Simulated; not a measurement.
# CHB (triplet): wave-function methods side by side at distance B1–C2 = 1.315 Å, 6-31G, part 2 of 2

Gaussian basis; 6-31G, core rule «outside noble gas», up to 2 orbitals frozen.

## 14. CASSCF and MRCISD+Q, 8 electrons in 9 orbitals

File in.yaml:

```yaml
crystal:
  periodic: [false, false, false]
  atoms:
    - {symbol: B, position_ang: [0.000000, 0.000000, 0.045429]}
    - {symbol: C, position_ang: [0.000000, 0.000000, -1.269571]}
    - {symbol: H, position_ang: [0.000000, 0.000000, 1.224141]}
basis:
  gaussian: {orbitals: 6-31G}
magnetization: {spin_polarized: false, initial_magnetization: 2}
correlation: {method: fic_mrcisd_q, electrons: outside_noble_gas, active_space: {window: {electrons: 8, orbitals: 9}, shells: [{species: B, l: s, shell: 2}, {species: B, l: p, shell: 2}, {species: C, l: s, shell: 2}, {species: C, l: p, shell: 2}, {species: H, l: s, shell: 1}]}}
```

The run is started by

```console
$ dft run in.yaml --threads 1 --pin off --events-out ev --progress --plain --max-ram 2393MiB
```

Log, shortened:

```text
Functional definition: HF
  name "HF"
  cite "Fock, Z. Phys. 61, 126 (1930) doi:10.1007/BF01340294"
  parent pbe
[...]
444 factors; integrals over basis functions are off by at most 7.5e-8 eV
[...]
mean field -1711.92619026 eV, -62.9121271068 hartree, gradient 2.8e-6 eV, S^2 2.000000; 8 other end points of the search recorded, 0 dependent functions left out
reference -1711.92619026 eV, -62.9121271068 hartree; 7, 5 occupied and 13, 15 virtual orbitals, 444 factors
state -1714.46605203 eV, -63.0054653055 hartree
contracted CI cycle   1: correlation 0.00000000 eV, 0.0000000000 hartree, residual 7.10e0 eV
contracted CI cycle   2: correlation -0.90721130 eV, -0.0333394002 hartree, residual 1.47e0 eV
contracted CI cycle   3: correlation -0.94243898 eV, -0.0346339938 hartree, residual 3.04e-1 eV
contracted CI cycle   4: correlation -0.94406560 eV, -0.0346937710 hartree, residual 6.89e-2 eV
contracted CI cycle   5: correlation -0.94414111 eV, -0.0346965458 hartree, residual 1.58e-2 eV
contracted CI cycle   6: correlation -0.94414518 eV, -0.0346966953 hartree, residual 3.56e-3 eV
contracted CI cycle   7: correlation -0.94414538 eV, -0.0346967027 hartree, residual 8.47e-4 eV
state -1714.46605203 eV, -63.0054653055 hartree; corrected -1715.42859200 eV, -63.0408379969 hartree
Total energy: -1715.42859200 eV, -63.0408379969 hartree
Checks for a lower state left out: starts, orbital_swaps
```

Run time: 3.9 s. Hardware: 1 thread of Arm Neoverse V1, shared host; peak memory 0.31 GiB.

From the report: 3,960 determinants; active occupations 1.98, 1.98, 1.92, 1.00, 0.98, 0.09, 0.03, 0.02, 0.01.

## 15. CASSCF and NEVPT2, 8 electrons in 9 orbitals

File in.yaml:

```yaml
crystal:
  periodic: [false, false, false]
  atoms:
    - {symbol: B, position_ang: [0.000000, 0.000000, 0.045429]}
    - {symbol: C, position_ang: [0.000000, 0.000000, -1.269571]}
    - {symbol: H, position_ang: [0.000000, 0.000000, 1.224141]}
basis:
  gaussian: {orbitals: 6-31G}
magnetization: {spin_polarized: false, initial_magnetization: 2}
correlation: {method: sc_nevpt2, electrons: outside_noble_gas, active_space: {window: {electrons: 8, orbitals: 9}, shells: [{species: B, l: s, shell: 2}, {species: B, l: p, shell: 2}, {species: C, l: s, shell: 2}, {species: C, l: p, shell: 2}, {species: H, l: s, shell: 1}]}}
```

Launched as before.

Log:

```text
Functional definition: HF
  name "HF"
  cite "Fock, Z. Phys. 61, 126 (1930) doi:10.1007/BF01340294"
  parent pbe
  exchange = exact_x
  correlation = 0
444 factors; integrals over basis functions are off by at most 7.5e-8 eV
mean field evaluation 1: about -1710.8685 eV, gradient 1.3e1 eV
mean field evaluation 2: about -1710.8733 eV, gradient 1.3e1 eV
mean field evaluation 4: about -1711.6046 eV, gradient 1.7e0 eV
mean field evaluation 8: about -1711.6249 eV, gradient 1.6e-4 eV
mean field evaluation 16: about -1711.9262 eV, gradient 7.6e-6 eV
mean field evaluation 32: about -1711.6268 eV, gradient 1.5e-2 eV
mean field -1711.92619026 eV, -62.9121271068 hartree, gradient 2.8e-6 eV, S^2 2.000000; 8 other end points of the search recorded, 0 dependent functions left out
reference -1711.92619026 eV, -62.9121271068 hartree; 7, 5 occupied and 13, 15 virtual orbitals, 444 factors
state -1714.46605203 eV, -63.0054653055 hartree
state -1714.46605203 eV, -63.0054653055 hartree; corrected -1715.15555878 eV, -63.0308042108 hartree
Total energy: -1715.15555878 eV, -63.0308042108 hartree
Checks for a lower state left out: starts, orbital_swaps
```

Wall time 2.7 s (1 thread of Arm Neoverse V1, shared host).

From the report: 3,960 determinants; active occupations 1.98, 1.98, 1.92, 1.00, 0.98, 0.09, 0.03, 0.02, 0.01.

## 16. Full CI

File in.yaml:

```yaml
crystal:
  periodic: [false, false, false]
  atoms:
    - {symbol: B, position_ang: [0.000000, 0.000000, 0.045429]}
    - {symbol: C, position_ang: [0.000000, 0.000000, -1.269571]}
    - {symbol: H, position_ang: [0.000000, 0.000000, 1.224141]}
basis:
  gaussian: {orbitals: 6-31G}
magnetization: {spin_polarized: false, initial_magnetization: 2}
correlation: {method: fci, electrons: outside_noble_gas}
```

The command is unchanged.

Log, shortened:

```text
Functional definition: HF
  name "HF"
  cite "Fock, Z. Phys. 61, 126 (1930) doi:10.1007/BF01340294"
  parent pbe
[...]
444 factors; integrals over basis functions are off by at most 7.5e-8 eV
[...]
mean field -1711.92619026 eV, -62.9121271068 hartree, gradient 2.8e-6 eV, S^2 2.000000; 8 other end points of the search recorded, 0 dependent functions left out
[...]
determinant -1711.92619026 eV, -62.9121271068 hartree, with singles and doubles -1715.31559434 eV, -63.0366854095 hartree
determinant -1711.62487118 eV, -62.9010538348 hartree, with singles and doubles -1714.65817028 eV, -63.0125255208 hartree
2 core orbitals not correlated: weight in the atoms' cores, before any rotation towards them, 1.000 or more for the frozen orbitals, at most 0.000 for the correlated occupied ones
reference -1711.92619026 eV, -62.9121271068 hartree; 5, 3 occupied and 13, 15 virtual orbitals, 444 factors
state -1715.43890546 eV, -63.0412170093 hartree
Total energy: -1715.43890546 eV, -63.0412170093 hartree
```

Run time: 14 s. Hardware: 1 thread of Arm Neoverse V1, shared host; peak memory 0.3 GiB.

From the report: 2,340,800 determinants, symmetry B2.

## 17. How many determinants matter

Natural occupations of the FCI state about the gap (report; correlated orbitals 1 to 10): 1.972, 1.966, 1.901, 0.998, 0.980, 0.090, 0.027, 0.027, 0.012, 0.007. The count of effectively unpaired electrons, Σ n²(2 − n)², is 2.08; a single determinant of this spin has 2.

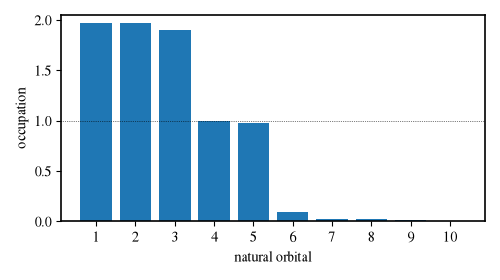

Natural occupations of the FCI state.

## 18. The ladder

The yardstick is full CI for this spin, exact in this basis with these frozen cores. Rows without a time come out of other runs: HF, MP2 and CCSD of CCSD(T), CCSDT of CCSDT(Q), CASSCF and MRCISD of the multireference runs.

Differences are taken before rounding.

```
          method  energy from the lowest RHF (kJ/mol)  from FCI (kJ/mol)    time
             RHF                                  0.0             +338.9        
             UHF                                -24.8             +314.1        
            RMP2                               -263.0              +75.9        
            UMP2                               -251.4              +87.5        
            CISD                               -312.4              +26.5  0.66 s
           RCCSD                               -327.3              +11.7        
           UCCSD                               -327.8              +11.1        
        RCCSD(T)                               -336.0               +2.9  0.66 s
        UCCSD(T)                               -335.8               +3.1  0.66 s
         BCCD(T)                               -335.8               +3.1  0.81 s
          RCCSDT                               -338.1               +0.8        
          UCCSDT                               -338.2               +0.7        
          CISDTQ                               -338.2               +0.7   3.8 s
       RCCSDT(Q)                               -338.8               +0.1   3.3 s
       UCCSDT(Q)                               -338.9               +0.1   3.1 s
         RCCSDTQ                               -338.9               +0.1    25 s
         UCCSDTQ                               -338.9                0.0    26 s
     CASSCF pair                                -78.1             +260.9        
     NEVPT2 pair                               -279.2              +59.7   0.3 s
     MRCISD pair                               -320.8              +18.1        
   MRCISD+Q pair                               -335.5               +3.5  0.54 s
  CASSCF valence                               -245.1              +93.9        
  NEVPT2 valence                               -311.6              +27.3   2.7 s
  MRCISD valence                               -336.2               +2.8        
MRCISD+Q valence                               -337.9               +1.0   3.9 s
             FCI                               -338.9                  0    14 s
```

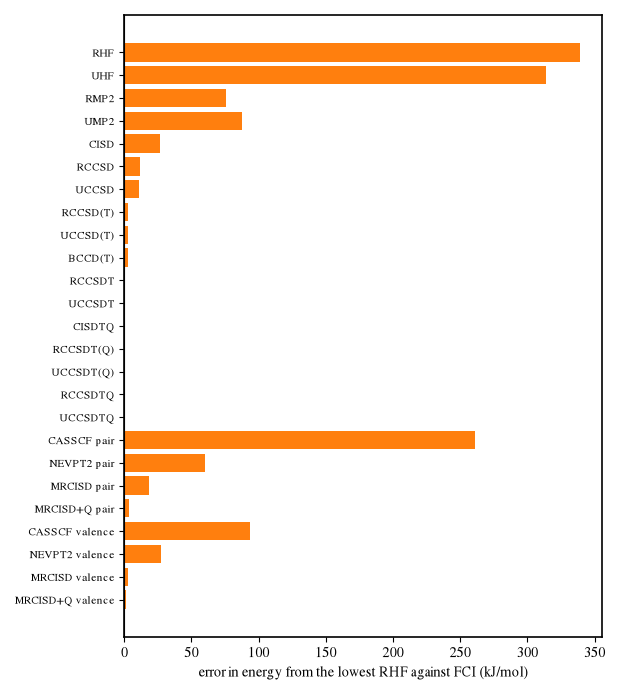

How far each level lands from FCI.

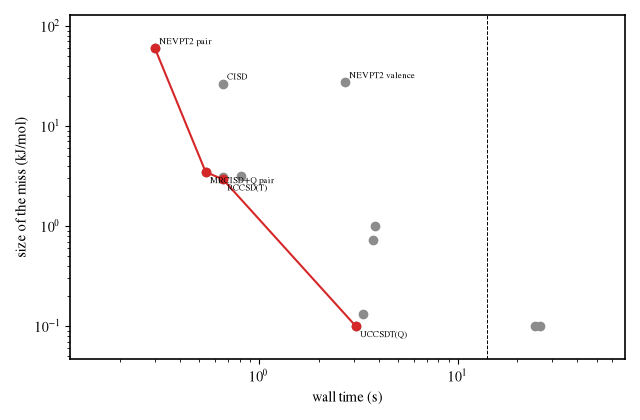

Miss against cost. Red marks the levels that no quicker level drawn beats (of those quicker than the yardstick), and the dashed line is the time of FCI. Only those levels and the largest misses are named. Misses under 0.1 kJ/mol are drawn at that value. Times are from a shared host.

## 19. Summary of results

What follows sums up all 2 parts.

| quantity | value |
| --- | --- |
| FCI below the RHF energy | -3.5128 eV |
| RMP2 from FCI | +75.9 kJ/mol |
| UMP2 from FCI | +87.5 kJ/mol |
| RCCSD from FCI | +11.7 kJ/mol |
| RCCSD(T) from FCI | +2.9 kJ/mol |
| UCCSD(T) from FCI | +3.1 kJ/mol |
| RCCSDT(Q) from FCI | +0.1 kJ/mol |
| UCCSDT(Q) from FCI | +0.1 kJ/mol |
| NEVPT2 pair from FCI | +59.7 kJ/mol |
| MRCISD+Q pair from FCI | +3.5 kJ/mol |
| NEVPT2 valence from FCI | +27.3 kJ/mol |
| levels within 1 kcal/mol (43 meV) | RCCSD(T), UCCSD(T), BCCD(T), RCCSDT, UCCSDT, CISDTQ, RCCSDT(Q), UCCSDT(Q), RCCSDTQ, UCCSDTQ, MRCISD+Q pair, MRCISD valence, MRCISD+Q valence |
| T1 diagnostic | 0.031 |
| effectively unpaired electrons | 2.08 |

**Reading.** RCCSD(T) lands +2.9 kJ/mol from the yardstick (0.9 % of the correlation energy). One determinant dominates. Of the multireference levels listed MRCISD+Q valence comes nearest in total energy (+1.0 kJ/mol), which doesn't show that its space is the better one. These misses are within one basis, not against nature; the frozen cores of restricted and unrestricted runs differ, which can shift their rows.

For cost: UCCSDT(Q) gets within 0.1 kJ/mol in 3.1 s, where FCI took 14 s; the quickest level in the cost chart, NEVPT2 pair, takes 0.3 s and misses by 59.7 kJ/mol.
